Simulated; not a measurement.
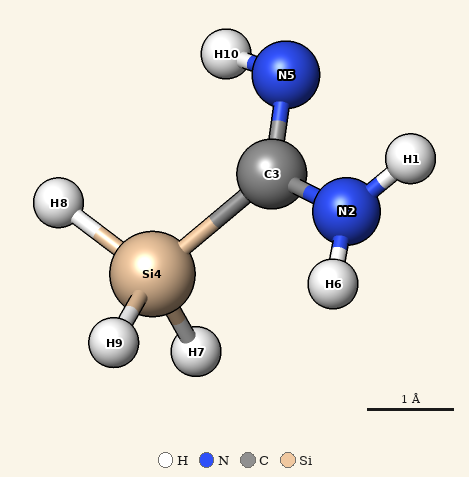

Fig. 1: The input geometry (ball-and-stick view, seen at a tilt; atoms are numbered from 1 in the order of the input). Bond lengths as drawn: C–N 1.29 to 1.35 Å, C–Si 1.90 Å, H–N 1.00 to 1.01 Å and H–Si 1.48 to 1.49 Å.

**Run report: CH₆N₂Si, geometry relaxation (part 1 of 2)**

CH₆N₂Si, computed with RKS PBE0-D4/def2-TZVP.

Figures and captions count atoms from 1; the log counts them from 0 in places.

Input:
```yaml
crystal:
  periodic: [false, false, false]
  atoms:
    - {symbol: H, position_ang: [0.843668, -1.584919, -1.005553]}
    - {symbol: N, position_ang: [0.386255, -1.281912, -0.152459]}
    - {symbol: C, position_ang: [0.028671, 0.011071, -0.041192]}
    - {symbol: Si, position_ang: [-0.835394, 0.564266, 1.560492]}
    - {symbol: N, position_ang: [0.227588, 0.811687, -1.031216]}
    - {symbol: H, position_ang: [0.343149, -1.903196, 0.631863]}
    - {symbol: H, position_ang: [-2.285442, 0.270305, 1.450186]}
    - {symbol: H, position_ang: [-0.615909, 2.023140, 1.702955]}
    - {symbol: H, position_ang: [-0.271033, -0.174913, 2.719463]}
    - {symbol: H, position_ang: [-0.075648, 1.760595, -0.861593]}
basis:
  gaussian: {orbitals: def2-TZVP}
hamiltonian: {xc: pbe0, dispersion: d4}
relax: {f_tol: 0.005, max_steps: 200}
```

Run as:
```bash
dft run in.yaml --threads 8 --pin off --events-out ev --progress --plain --max-ram 19148MiB
```

Log:
```
Functional definition: PBE0
  name "PBE0"
  cite "Adamo & Barone, J. Chem. Phys. 110, 6158 (1999) doi:10.1063/1.478522"
  cite "Perdew, Burke & Ernzerhof, Phys. Rev. Lett. 77, 3865 (1996) doi:10.1103/PhysRevLett.77.3865"
  parent pbe
  parameter a = 0.25
  parameter kappa = 0.804
  parameter beta = 0.06672455060314922
  exchange = (1 - a)*pbe_x(kappa = kappa, mu = beta*pi^2/3) + a*exact_x
  correlation = pbe_c(beta = beta)
1022 factors; their error is unknown
mean field evaluation 1: about -11977.6508 eV, gradient 6.3e1 eV
mean field evaluation 2: about -11964.9259 eV, gradient 9.4e1 eV
mean field evaluation 4: about -11985.3983 eV, gradient 9.5e0 eV
mean field evaluation 8: about -11985.6210 eV, gradient 3.3e-1 eV
mean field evaluation 16: about -11985.6211 eV, gradient 2.2e-5 eV
mean field -11985.62110968 eV, -440.4634516348 hartree, gradient 2.2e-5 eV, S^2 0.000000; 0 other end points of the search recorded, 0 dependent functions left out
the calculation of the forces begins
reference -11985.62113967 eV, -440.4634527370 hartree; 20, 20 occupied and 146, 146 virtual orbitals, 1022 factors
relax step   1: F+E_penalty+E_count = -11985.77743266 eV  Δ(F+E_penalty+E_count) = +0.000e0 eV  max|allowed force component| = 1.150e0 eV/Å  Δτ_max = 0.0000 Å  (27 SCF iters, accepted)
these checks for a lower state are left out or cut short: starts, cluster_reference, orbital_swaps, neighbouring_geometries, increment
1022 factors; their error is unknown
mean field -11985.63582122 eV, -440.4639922740 hartree, gradient 2.0e-5 eV, S^2 0.000000; 0 other end points of the search recorded, 0 dependent functions left out
the calculation of the forces begins
reference -11985.63585120 eV, -440.4639933759 hartree; 20, 20 occupied and 146, 146 virtual orbitals, 1022 factors
relax step   2: F+E_penalty+E_count = -11985.79199953 eV  Δ(F+E_penalty+E_count) = -1.457e-2 eV  max|allowed force component| = 4.626e-1 eV/Å  Δτ_max = 0.0265 Å  (32 SCF iters, accepted)
these checks for a lower state are left out or cut short: starts, cluster_reference, orbital_swaps, neighbouring_geometries, increment
1022 factors; their error is unknown
mean field -11985.63991791 eV, -440.4641428248 hartree, gradient 2.1e-5 eV, S^2 0.000000; 0 other end points of the search recorded, 0 dependent functions left out
the calculation of the forces begins
reference -11985.63994790 eV, -440.4641439269 hartree; 20, 20 occupied and 146, 146 virtual orbitals, 1022 factors
relax step   3: F+E_penalty+E_count = -11985.79614998 eV  Δ(F+E_penalty+E_count) = -4.150e-3 eV  max|allowed force component| = 9.330e-2 eV/Å  Δτ_max = 0.0182 Å  (31 SCF iters, accepted)
these checks for a lower state are left out or cut short: starts, cluster_reference, orbital_swaps, neighbouring_geometries, increment
1022 factors; their error is unknown
mean field evaluation 32: about -11985.5955 eV, gradient 6.9e-3 eV
mean field -11985.64037670 eV, -440.4641596849 hartree, gradient 2.1e-5 eV, S^2 0.000000; 0 other end points of the search recorded, 0 dependent functions left out
the calculation of the forces begins
reference -11985.64040667 eV, -440.4641607862 hartree; 20, 20 occupied and 146, 146 virtual orbitals, 1022 factors
relax step   4: F+E_penalty+E_count = -11985.79665719 eV  Δ(F+E_penalty+E_count) = -5.072e-4 eV  max|allowed force component| = 1.472e-1 eV/Å  Δτ_max = 0.0172 Å  (31 SCF iters, accepted)
these checks for a lower state are left out or cut short: starts, cluster_reference, orbital_swaps, neighbouring_geometries, increment
1022 factors; their error is unknown
mean field -11985.64350487 eV, -440.4642746431 hartree, gradient 1.9e-5 eV, S^2 0.000000; 0 other end points of the search recorded, 0 dependent functions left out
the calculation of the forces begins
reference -11985.64353481 eV, -440.4642757434 hartree; 20, 20 occupied and 146, 146 virtual orbitals, 1022 factors
relax step   5: F+E_penalty+E_count = -11985.79978700 eV  Δ(F+E_penalty+E_count) = -3.130e-3 eV  max|allowed force component| = 9.127e-2 eV/Å  Δτ_max = 0.0302 Å  (31 SCF iters, accepted)
these checks for a lower state are left out or cut short: starts, cluster_reference, orbital_swaps, neighbouring_geometries, increment
1022 factors; their error is unknown
mean field -11985.64326250 eV, -440.4642657360 hartree, gradient 1.2e-5 eV, S^2 0.000000; 0 other end points of the search recorded, 0 dependent functions left out
the calculation of the forces begins
reference -11985.64329227 eV, -440.4642668300 hartree; 20, 20 occupied and 146, 146 virtual orbitals, 1022 factors
relax step   6: F+E_penalty+E_count = -11985.79952348 eV  Δ(F+E_penalty+E_count) = +2.635e-4 eV  max|allowed force component| = 2.935e-1 eV/Å  Δτ_max = 0.0610 Å  (31 SCF iters, rejected (line search))
these checks for a lower state are left out or cut short: starts, cluster_reference, orbital_swaps, neighbouring_geometries, increment
1022 factors; their error is unknown
mean field -11985.64574677 eV, -440.4643570313 hartree, gradient 2.0e-5 eV, S^2 0.000000; 0 other end points of the search recorded, 0 dependent functions left out
the calculation of the forces begins
reference -11985.64577665 eV, -440.4643581292 hartree; 20, 20 occupied and 146, 146 virtual orbitals, 1022 factors
relax step   7: F+E_penalty+E_count = -11985.80199146 eV  Δ(F+E_penalty+E_count) = -2.204e-3 eV  max|allowed force component| = 3.203e-2 eV/Å  Δτ_max = 0.0305 Å  (30 SCF iters, accepted)
these checks for a lower state are left out or cut short: starts, cluster_reference, orbital_swaps, neighbouring_geometries, increment
1022 factors; their error is unknown
mean field evaluation 64: about -11985.6459 eV, gradient 2.0e-5 eV
mean field -11985.64589767 eV, -440.4643625769 hartree, gradient 2.0e-5 eV, S^2 0.000000; 0 other end points of the search recorded, 0 dependent functions left out
the calculation of the forces begins
reference -11985.64592751 eV, -440.4643636735 hartree; 20, 20 occupied and 146, 146 virtual orbitals, 1022 factors
relax step   8: F+E_penalty+E_count = -11985.80214870 eV  Δ(F+E_penalty+E_count) = -1.572e-4 eV  max|allowed force component| = 1.009e-2 eV/Å  Δτ_max = 0.0093 Å  (32 SCF iters, accepted)
these checks for a lower state are left out or cut short: starts, cluster_reference, orbital_swaps, neighbouring_geometries, increment
1022 factors; their error is unknown
mean field -11985.64595811 eV, -440.4643647978 hartree, gradient 2.0e-5 eV, S^2 0.000000; 0 other end points of the search recorded, 0 dependent functions left out
the calculation of the forces begins
reference -11985.64598795 eV, -440.4643658945 hartree; 20, 20 occupied and 146, 146 virtual orbitals, 1022 factors
relax step   9: F+E_penalty+E_count = -11985.80215042 eV  Δ(F+E_penalty+E_count) = -1.720e-6 eV  max|allowed force component| = 1.526e-2 eV/Å  Δτ_max = 0.0054 Å  (32 SCF iters, accepted)
these checks for a lower state are left out or cut short: starts, cluster_reference, orbital_swaps, neighbouring_geometries, increment
1022 factors; their error is unknown
mean field -11985.64592595 eV, -440.4643636160 hartree, gradient 2.0e-5 eV, S^2 0.000000; 0 other end points of the search recorded, 0 dependent functions left out
the calculation of the forces begins
reference -11985.64595578 eV, -440.4643647122 hartree; 20, 20 occupied and 146, 146 virtual orbitals, 1022 factors
relax step  10: F+E_penalty+E_count = -11985.80215830 eV  Δ(F+E_penalty+E_count) = -7.878e-6 eV  max|allowed force component| = 7.534e-3 eV/Å  Δτ_max = 0.0034 Å  (33 SCF iters, accepted)
these checks for a lower state are left out or cut short: starts, cluster_reference, orbital_swaps, neighbouring_geometries, increment
1022 factors; their error is unknown
mean field -11985.64593948 eV, -440.4643641133 hartree, gradient 1.9e-5 eV, S^2 0.000000; 0 other end points of the search recorded, 0 dependent functions left out
the calculation of the forces begins
reference -11985.64596931 eV, -440.4643652094 hartree; 20, 20 occupied and 146, 146 virtual orbitals, 1022 factors
relax step  11: F+E_penalty+E_count = -11985.80217451 eV  Δ(F+E_penalty+E_count) = -1.621e-5 eV  max|allowed force component| = 9.630e-3 eV/Å  Δτ_max = 0.0044 Å  (32 SCF iters, accepted)
these checks for a lower state are left out or cut short: starts, cluster_reference, orbital_swaps, neighbouring_geometries, increment
1022 factors; their error is unknown
mean field -11985.64594107 eV, -440.4643641718 hartree, gradient 1.9e-5 eV, S^2 0.000000; 0 other end points of the search recorded, 0 dependent functions left out
the calculation of the forces begins
reference -11985.64597090 eV, -440.4643652679 hartree; 20, 20 occupied and 146, 146 virtual orbitals, 1022 factors
relax step  12: F+E_penalty+E_count = -11985.80217703 eV  Δ(F+E_penalty+E_count) = -2.522e-6 eV  max|allowed force component| = 3.351e-3 eV/Å  Δτ_max = 0.0022 Å  (33 SCF iters, accepted)
1022 factors; their error is unknown
mean field evaluation 96: about -11985.6458 eV, gradient 3.5e-1 eV
```

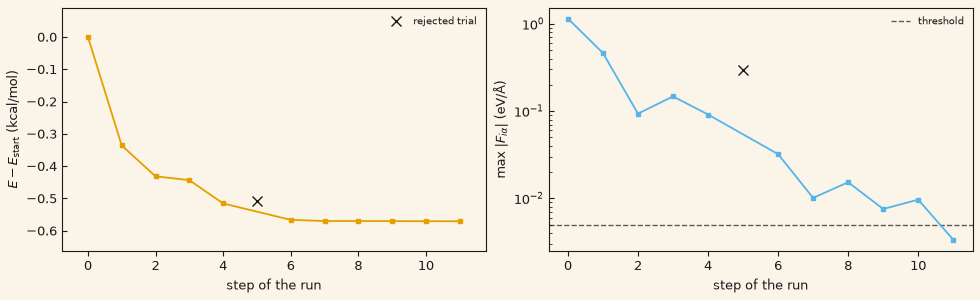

Fig. 2: Progress of the relaxation, step by step (the first geometry is step 0 here and step 1 in the log).

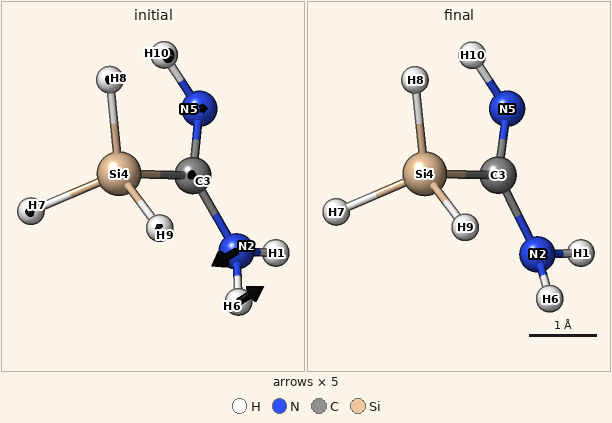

Fig. 3: Before (left) and after (right) the relaxation, at one scale (ball-and-stick view, seen at a tilt). The black arrows give the displacements, magnified 5 times. Over 11 geometry steps the energy falls by 0.57 kcal/mol. The largest force component goes from 1.1 to 0.0034 eV/Å. The line search rejected the trial step at point 5 (counted from 0) and went back. The atom that moves furthest after the best rigid fit is N2 (0.10 Å). By element the largest moves are N 0.10 Å, H 0.10 Å, C 0.02 Å, Si 0.01 Å. Among the contacts that change: N2–C3 1.346 → 1.367 Å, C3–N5 1.289 → 1.277 Å, H1–N2 1.014 → 1.010 Å, N5–H10 1.011 → 1.015 Å. Among the angles that change: H1–N2–H6 119.5° → 116.4°, C3–N5–H10 114.1° → 111.5°, H1–N2–C3 118.4° → 116.1°. (Atoms are counted from 1 in the order of the input.)

```
mean field -11985.64594107 eV, -440.4643641718 hartree, gradient 1.9e-5 eV, S^2 0.000000; 1 other end points of the search recorded, 0 dependent functions left out
the calculation of the forces begins
reference -11985.64597090 eV, -440.4643652679 hartree; 20, 20 occupied and 146, 146 virtual orbitals, 1022 factors
Total energy: -11985.80220686 eV, -440.4701068336 hartree
Atom 0 at     0.831440    -1.582167    -0.998540 Å, force     0.000251    -0.000438    -0.000535 eV/Å
Atom 1 at     0.295936    -1.316072    -0.185174 Å, force    -0.000850     0.003119     0.000673 eV/Å
Atom 2 at     0.016780     0.016570    -0.058178 Å, force     0.000789    -0.002569    -0.003351 eV/Å
Atom 3 at    -0.841652     0.560224     1.547404 Å, force    -0.000476     0.001494     0.000273 eV/Å
Atom 4 at     0.254173     0.806637    -1.033546 Å, force    -0.000832     0.002373     0.001378 eV/Å
Atom 5 at     0.432600    -1.870684     0.640419 Å, force     0.000654    -0.001362    -0.000276 eV/Å
Atom 6 at    -2.295115     0.264858     1.469695 Å, force    -0.000846    -0.000759     0.000110 eV/Å
Atom 7 at    -0.631233     2.021367     1.693129 Å, force    -0.000251     0.001694     0.001421 eV/Å
Atom 8 at    -0.276320    -0.159815     2.721884 Å, force     0.000228    -0.000243     0.001210 eV/Å
Atom 9 at    -0.040704     1.755207    -0.824149 Å, force     0.001334    -0.003309    -0.000900 eV/Å
Dipole moment:     0.024004    -0.241655     0.403809 e Å
```

Timing: the PBE0-D4/def2-TZVP relaxation behind this (10 atoms in its input) needed 7.5 s on 8 threads of Intel Xeon 6975P-C. The host was shared with other jobs. The program was a development build.
